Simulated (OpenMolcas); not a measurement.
Co³⁺: multiconfigurational calculation

Co³⁺, among 4 point charges of −2.4 e at 2.04 Å, tetrahedron (Td), whose field is part of the energies. Computed at this level: state-averaged SS-CASPT2, IPEA shift 0.25, imaginary shift 0.1 hartree, closed shells 3s 3p correlated, active space 6 electrons in the shell 3d, basis ANO-RCC-VDZP, DKH2 scalar Hamiltonian, spin-orbit coupling by RASSI with atomic mean-field integrals (OpenMolcas).

Key numbers:

```tsv
quantity	value
outcome	converged; degenerate states are split by up to 292 cm⁻¹
energy of the lowest spin-free term	−1397.63500 hartree
energy of the lowest spin-orbit level	−1397.63649 hartree
CASPT2 correlation energy	−0.3102 hartree
largest spread among components of a term	292.2 cm⁻¹
lowest reference weight	0.946
hardware	1 thread of Arm Neoverse V2, 24 GiB of memory available, shared host
wall time	7.3 s
peak memory	0.35 GiB
```

Remarks:

The components of ³T1, which symmetry makes degenerate, are split by 292 cm⁻¹ in CASPT2, and those of 13 more by over 50 cm⁻¹. This is an artefact; the levels of such states rest on averages and are uncertain by about as much. Limits: point charges lack covalency, field too small at true ligand charges.

Input:
```
&GATEWAY
Coord
1

Co 0.0 0.0 0.0
Basis=ANO-RCC-VDZP
Group=NoSym
NoMove
AngMom=0.0 0.0 0.0
AMFI
XField
4 Angstrom 0
1.177795 1.177795 1.177795 -2.400000
1.177795 -1.177795 -1.177795 -2.400000
-1.177795 1.177795 -1.177795 -2.400000
-1.177795 -1.177795 1.177795 -2.400000
&SEWARD
&RASSCF
FileOrb=start.orb
Symmetry=1
Spin=5
nActEl=6 0 0
Inactive=9
Ras2=5
CIRoot=5 5 1
SDav=5
CIMx=300
Iter=120 100
PrWF=0.3
OrbListing=Nothing
MaxOrb=0
>>> COPY $Project.JobIph JOB001
&RASSCF
FileOrb=start.orb
Symmetry=1
Spin=3
nActEl=6 0 0
Inactive=9
Ras2=5
CIRoot=45 45 1
SDav=45
CIMx=300
Iter=120 100
PrWF=0.3
OrbListing=Nothing
MaxOrb=0
>>> COPY $Project.JobIph JOB002
&RASSCF
FileOrb=start.orb
Symmetry=1
Spin=1
nActEl=6 0 0
Inactive=9
Ras2=5
CIRoot=50 50 1
SDav=50
CIMx=300
Iter=120 100
PrWF=0.3
OrbListing=Nothing
MaxOrb=0
>>> COPY $Project.JobIph JOB003
&RASSI
NrOfJobIphs=3 5 45 50
1 2 3 4 5
1 2 3 4 5 6 7 8 9 10 11 12 13 14 15 16 17 18 19 20 21 22 23 24 25 26 27
28 29 30 31 32 33 34 35 36 37 38 39 40 41 42 43 44 45
1 2 3 4 5 6 7 8 9 10 11 12 13 14 15 16 17 18 19 20 21 22 23 24 25 26 27
28 29 30 31 32 33 34 35 36 37 38 39 40 41 42 43 44 45 46 47 48 49 50
IphNames
JOB001
JOB002
JOB003
EJob
SpinOrbit
DIPRint=1.0
SOCoupling=1000.0
Subsets=2
Property=9
'ANGMOM' 1 'ANGMOM' 2 'ANGMOM' 3 'MLTPL  1' 1 'MLTPL  1' 2 'MLTPL  1' 3
'AMFI' 1 'AMFI' 2 'AMFI' 3
SOProperty=3
'ANGMOM' 1 'ANGMOM' 2 'ANGMOM' 3
>>> COPY JOB001 $Project.JobIph
&CASPT2
Multistate=5 1 2 3 4 5
NoMult
Frozen=5
IPEA=0.25
Imaginary=0.1
MaxIter=60
WThr=0.0 0.3 0.05
PrWF=0.5
NoMix
>>> COPY JOB002 $Project.JobIph
&CASPT2
Multistate=45 1 2 3 4 5 6 7 8 9 10 11 12 13 14 15 16 17 18 19 20 21 22
23 24 25 26 27 28 29 30 31 32 33 34 35 36 37 38 39 40 41 42 43 44 45
NoMult
Frozen=5
IPEA=0.25
Imaginary=0.1
MaxIter=60
WThr=0.0 0.3 0.05
PrWF=0.5
NoMix
>>> COPY JOB003 $Project.JobIph
&CASPT2
Multistate=50 1 2 3 4 5 6 7 8 9 10 11 12 13 14 15 16 17 18 19 20 21 22
23 24 25 26 27 28 29 30 31 32 33 34 35 36 37 38 39 40 41 42 43 44 45 46
47 48 49 50
NoMult
Frozen=5
IPEA=0.25
Imaginary=0.1
MaxIter=60
WThr=0.0 0.3 0.05
PrWF=0.5
NoMix
```

The file start.orb holds starting orbitals from an earlier step. A driver script formed the levels outside the program, from RASSI's spin-orbit matrix and the CASPT2 energies (for multi-state variants, the effective Hamiltonian), averaged over the components of each term or state. The log and the time are those of the CASPT2 step.

Command:
```bash
OMP_NUM_THREADS=1 MOLCAS_MEM=1689 MOLCAS_PROJECT=a pymolcas a.inp > a.log  # once for each step of the input, in one work folder
```

The program's output (extracts):
```
--- CASPT2 ---
Orbital specifications:
      -----------------------

      Symmetry species                           1
                                                 a
      Frozen orbitals                            5
      Inactive orbitals                          4
      Active orbitals                            5
      Secondary orbitals                        20
      Deleted orbitals                           0
      Number of basis functions                 34
Type of calculation                        SS-CASPT2
      Fock operator                              state-specific
      IPEA shift                                 0.25
      Real shift                                 0.00
      Imaginary shift                            0.10
      The input orbitals will be transformed to quasi-canonical
Reference energy:       -1397.3247729102
      E2 (Non-variational):      -0.3101407981
      Shift correction:          -0.0000863108
      E2 (Variational):          -0.3102271089
      Total energy:           -1397.6350000191
      Residual norm:              0.0000004324
      Reference weight:           0.95625
      Contributions to the CASPT2 correlation energy
      Active & Virtual Only:         -0.0943535906
      One Inactive Excited:          -0.1498142143
      Two Inactive Excited:          -0.0659729932
Reference energy:       -1397.3247729102
      E2 (Non-variational):      -0.3101431506
      Shift correction:          -0.0000861277
      E2 (Variational):          -0.3102292783
      Total energy:           -1397.6350021884
      Residual norm:              0.0000003333
      Reference weight:           0.95625
      Contributions to the CASPT2 correlation energy
      Active & Virtual Only:         -0.0943541595
      One Inactive Excited:          -0.1498158377
      Two Inactive Excited:          -0.0659731535
::    CASPT2 Root  1     Total energy:  -1397.63500002
::    CASPT2 Root  2     Total energy:  -1397.63500219
::    CASPT2 Root  3     Total energy:  -1397.62768595
::    CASPT2 Root  4     Total energy:  -1397.62720783
::    CASPT2 Root  5     Total energy:  -1397.62768622
--- CASPT2 ---
Orbital specifications:
      -----------------------

      Symmetry species                           1
                                                 a
      Frozen orbitals                            5
      Inactive orbitals                          4
      Active orbitals                            5
      Secondary orbitals                        20
      Deleted orbitals                           0
      Number of basis functions                 34
Type of calculation                        SS-CASPT2
      Fock operator                              state-specific
      IPEA shift                                 0.25
      Real shift                                 0.00
      Imaginary shift                            0.10
      The input orbitals will be transformed to quasi-canonical
Reference energy:       -1397.2091277101
      E2 (Non-variational):      -0.3141857487
      Shift correction:          -0.0000856503
      E2 (Variational):          -0.3142713990
      Total energy:           -1397.5233991091
      Residual norm:              0.0000000782
      Reference weight:           0.95590
      Contributions to the CASPT2 correlation energy
      Active & Virtual Only:         -0.0935120701
      One Inactive Excited:          -0.1597682946
      Two Inactive Excited:          -0.0609053840
Reference energy:       -1397.2091277101
      E2 (Non-variational):      -0.3141933924
      Shift correction:          -0.0000857124
      E2 (Variational):          -0.3142791048
      Total energy:           -1397.5234068149
      Residual norm:              0.0000000777
      Reference weight:           0.95589
      Contributions to the CASPT2 correlation energy
      Active & Virtual Only:         -0.0935111150
      One Inactive Excited:          -0.1597712410
      Two Inactive Excited:          -0.0609110364
::    CASPT2 Root  1     Total energy:  -1397.52339911
::    CASPT2 Root  2     Total energy:  -1397.52340681
::    CASPT2 Root  3     Total energy:  -1397.52340674
::    CASPT2 Root  4     Total energy:  -1397.52257243
::    CASPT2 Root  5     Total energy:  -1397.52278383
::    CASPT2 Root  6     Total energy:  -1397.51943780
::    CASPT2 Root  7     Total energy:  -1397.51939606
::    CASPT2 Root  8     Total energy:  -1397.51916219
::    CASPT2 Root  9     Total energy:  -1397.51913611
::    CASPT2 Root 10     Total energy:  -1397.51910355
::    CASPT2 Root 11     Total energy:  -1397.51907764
::    CASPT2 Root 12     Total energy:  -1397.52332450
::    CASPT2 Root 13     Total energy:  -1397.52329870
::    CASPT2 Root 14     Total energy:  -1397.52333128
::    CASPT2 Root 15     Total energy:  -1397.51558036
::    CASPT2 Root 16     Total energy:  -1397.51326354
::    CASPT2 Root 17     Total energy:  -1397.51287414
::    CASPT2 Root 18     Total energy:  -1397.51328912
::    CASPT2 Root 19     Total energy:  -1397.50600871
::    CASPT2 Root 20     Total energy:  -1397.50656408
::    CASPT2 Root 21     Total energy:  -1397.50658963
::    CASPT2 Root 22     Total energy:  -1397.49820692
::    CASPT2 Root 23     Total energy:  -1397.49536616
::    CASPT2 Root 24     Total energy:  -1397.49542304
::    CASPT2 Root 25     Total energy:  -1397.49554577
::    CASPT2 Root 26     Total energy:  -1397.49453672
::    CASPT2 Root 27     Total energy:  -1397.49462613
::    CASPT2 Root 28     Total energy:  -1397.48975733
::    CASPT2 Root 29     Total energy:  -1397.48975232
::    CASPT2 Root 30     Total energy:  -1397.48962924
--- CASPT2 ---
Orbital specifications:
      -----------------------

      Symmetry species                           1
                                                 a
      Frozen orbitals                            5
      Inactive orbitals                          4
      Active orbitals                            5
      Secondary orbitals                        20
      Deleted orbitals                           0
      Number of basis functions                 34
Type of calculation                        SS-CASPT2
      Fock operator                              state-specific
      IPEA shift                                 0.25
      Real shift                                 0.00
      Imaginary shift                            0.10
      The input orbitals will be transformed to quasi-canonical
Reference energy:       -1397.1516840752
      E2 (Non-variational):      -0.3156395220
      Shift correction:          -0.0000866877
      E2 (Variational):          -0.3157262097
      Total energy:           -1397.4674102849
      Residual norm:              0.0000008097
      Reference weight:           0.95549
      Contributions to the CASPT2 correlation energy
      Active & Virtual Only:         -0.0932744498
      One Inactive Excited:          -0.1645294733
      Two Inactive Excited:          -0.0578355989
Reference energy:       -1397.1516840752
      E2 (Non-variational):      -0.3156978209
      Shift correction:          -0.0000866356
      E2 (Variational):          -0.3157844564
      Total energy:           -1397.4674685316
      Residual norm:              0.0000008073
      Reference weight:           0.95548
      Contributions to the CASPT2 correlation energy
      Active & Virtual Only:         -0.0932817040
      One Inactive Excited:          -0.1645682153
      Two Inactive Excited:          -0.0578479015
::    CASPT2 Root  1     Total energy:  -1397.46741028
::    CASPT2 Root  2     Total energy:  -1397.46746853
::    CASPT2 Root  3     Total energy:  -1397.46721932
::    CASPT2 Root  4     Total energy:  -1397.46747050
::    CASPT2 Root  5     Total energy:  -1397.46722155
::    CASPT2 Root  6     Total energy:  -1397.46668973
::    CASPT2 Root  7     Total energy:  -1397.46448382
::    CASPT2 Root  8     Total energy:  -1397.46448531
::    CASPT2 Root  9     Total energy:  -1397.46448777
::    CASPT2 Root 10     Total energy:  -1397.46454625
::    CASPT2 Root 11     Total energy:  -1397.46330101
::    CASPT2 Root 12     Total energy:  -1397.46353542
::    CASPT2 Root 13     Total energy:  -1397.46357795
::    CASPT2 Root 14     Total energy:  -1397.46409819
::    CASPT2 Root 15     Total energy:  -1397.46407611
::    CASPT2 Root 16     Total energy:  -1397.46411806
::    CASPT2 Root 17     Total energy:  -1397.45728472
::    CASPT2 Root 18     Total energy:  -1397.45702109
::    CASPT2 Root 19     Total energy:  -1397.45098576
::    CASPT2 Root 20     Total energy:  -1397.45075119
::    CASPT2 Root 21     Total energy:  -1397.45125216
::    CASPT2 Root 22     Total energy:  -1397.44755772
::    CASPT2 Root 23     Total energy:  -1397.43771252
::    CASPT2 Root 24     Total energy:  -1397.43828419
::    CASPT2 Root 25     Total energy:  -1397.43828813
::    CASPT2 Root 26     Total energy:  -1397.43039501
::    CASPT2 Root 27     Total energy:  -1397.43038041
::    CASPT2 Root 28     Total energy:  -1397.43038599
::    CASPT2 Root 29     Total energy:  -1397.39391168
::    CASPT2 Root 30     Total energy:  -1397.39387111
```

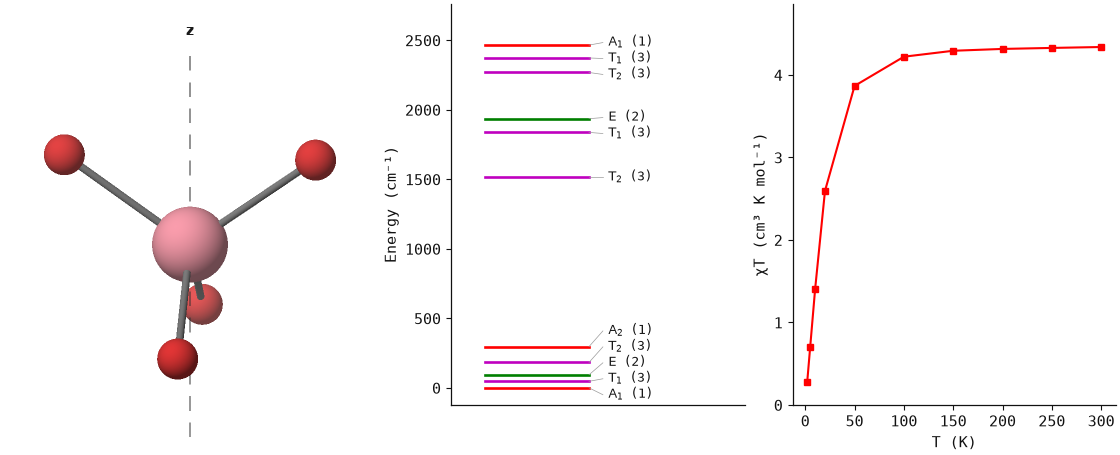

Figure 1. Co³⁺ (3d⁶) among 4 point charges of −2.4 e at 2.04 Å, arranged as: tetrahedron (Td), with its levels and susceptibility. Labels give the representation in O, Td, D4 or D3 as the site allows (double group for half-integer spin) where it could be assigned and, in brackets, the degeneracy; spin-free states, where drawn, share the zero of the spin-orbit levels. Powder susceptibility by Van Vleck's formula. The ground level is A₁, non-degenerate, 100 % from states of spin multiplicity 5. The next level lies at 47 cm⁻¹ (T₁). χT is 0.282 cm³ K mol⁻¹ at 2 K and 4.34 at 300 K, an effective moment of 5.89 μB.
